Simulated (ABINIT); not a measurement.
K2LiAlH6 (Fm-3m), treated twice.

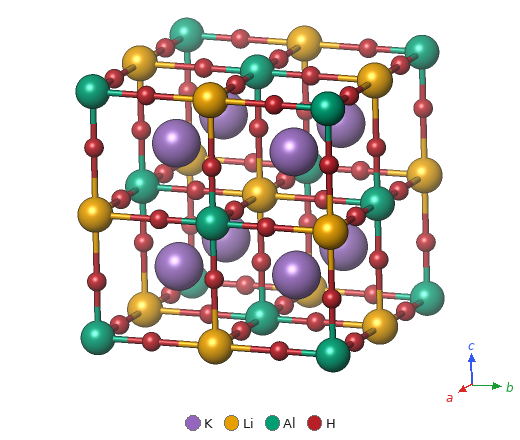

The structure (potassium purple, lithium orange, aluminium teal, hydrogen red). Some periodic images of atoms are drawn too.

The structure is cubic, space group Fm-3m (No. 225). Conventional cell: a = 7.761 Å, b = 7.761 Å, c = 7.761 Å, α = 90.00°, β = 90.00°, γ = 90.00°. Nearest to K lie 12 H at 2.75 Å. Li has 6 H at 2.11 Å nearest. Nearest to Al lie 6 H at 1.77 Å. Nearest to H lie 1 Al at 1.77 Å and 1 Li at 2.11 Å and 4 H at 2.50 Å and 4 K at 2.75 Å. Farther neighbours are not listed.

```xyz
10
Lattice="0.0000 3.8803 3.8803 3.8803 0.0000 3.8803 3.8803 3.8803 0.0000" Properties=species:S:1:pos:R:3 pbc="T T T"
K     5.8205    5.8205    5.8205
K     1.9402    1.9402    1.9402
Li    3.8803    3.8803    3.8803
Al    0.0000    0.0000    0.0000
H     1.7686    3.8803    3.8803
H     3.8803    5.9921    3.8803
H     5.9921    3.8803    3.8803
H     3.8803    1.7686    3.8803
H     3.8803    3.8803    1.7686
H     3.8803    3.8803    5.9921
```

The cell and positions are those that the Materials Project relaxed with its own functionals (PBE, PBE+U or r2SCAN), kept fixed.

The first (ABINIT, G0W0 on LDA, norm-conserving files, 2×2×2 mesh, 63 bands, screening to 87.1 eV, Godby-Needs plasmon pole) moved the gap on the mesh from 2.15 eV to 4.05 eV.

Q: What gap does the second give (ABINIT, QSGW on LDA, norm-conserving files, 2×2×2 mesh, 63 bands, screening to 87.1 eV, Godby-Needs plasmon pole, carried to self-consistency)?

4.95 eV, that is +0.90 eV from the first. Updating levels and orbitals weakens the screening, and without vertex terms the gap overshoots.

The 2×2×2 mesh is coarse for this cell, which bears on the long-range parts of exchange and screening.

In the updated screening the q = 0 part is built from Kohn-Sham bands under a rigid shift, the other q from the quasiparticle levels.

Wall times in the study that this comes from, which may hold more runs than are used here (ABINIT, LDA, K2LiAlH6, 10 atoms, cutoff 33 Ha), all on 4 MPI ranks of Arm Neoverse V1, shared host:

| run | k-mesh | bands | screening cutoff | frequencies | runs | wall time |
| --- | --- | --- | --- | --- | --- | --- |
| SCF | 6×6×6 | – | – | – | 1 | 34 s |
| states at fixed density | 2×2×2 | 69 | – | – | 1 | 19 s |
| screening | 2×2×2 | 63 | 3.2 Ha | plasmon pole | 1 | 7.8 s |
| G0W0 self-energy | 2×2×2 | 63 | 3.2 Ha | plasmon pole | 1 | 5.4 s |
| QSGW self-energy, one cycle | 2×2×2 | 63 | 3.2 Ha | plasmon pole | 8 | 19 to 20 s each |
| screening, one cycle | 2×2×2 | 63 | 3.2 Ha | plasmon pole | 14 | 4.5 to 6.9 s each |

Each time is that of one step. Some steps read the files of earlier runs, which need not all be listed here.

[Paths, hosts, dates, memory and timing lines, banners, echoed tables and standing remarks are left out of the program output.]

[Logs are printed without paths, hosts, clocks, repeated set-up lines and the standing remarks that a program may print on its own settings, such as how far it seeks lower states.]

[Runs of the session that timed out or met a known fault of the program may be left out.]

[Hosts, paths, dates, database ids (printed as entryN), source tags and the programs' standing remarks are cut or masked in the printed files.]

[G0W0 gaps are taken among the corrected bands and points alone; a level outside them can change the order at an edge.]

[Where the unnamed code stands beside ABINIT at settings called matched, ABINIT's density can come from a denser mesh and the files from another edition; pairs whose starting gaps differed by over 0.03 eV were left out, so agreement reads better than it is.]
